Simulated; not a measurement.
# NH₄F seen along its three axes

NH₄F (space group P6₃mc, No. 186), with a = 4.400 Å and c = 7.146 Å. Cell and atoms were relaxed with PBEsol.

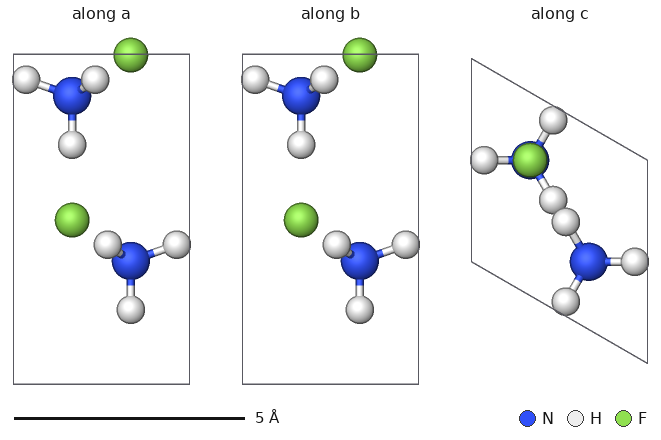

Down c the outline of the cell is a rhombus with angles of 60° and 120°, 4.40 Å on a side. The other two views show the cell's height c = 7.15 Å.

Atoms that lie behind one another merge in such a view: the 12 balls drawn show at 10 places down a, 10 places down b and 8 places down c.

Cost of the run (cell relaxation, PBEsol, H4NF, 12 atoms, k-mesh 6×6×4, cutoff 420 eV): 9.3 s of wall time on 8 threads of Arm Neoverse V1, shared host.
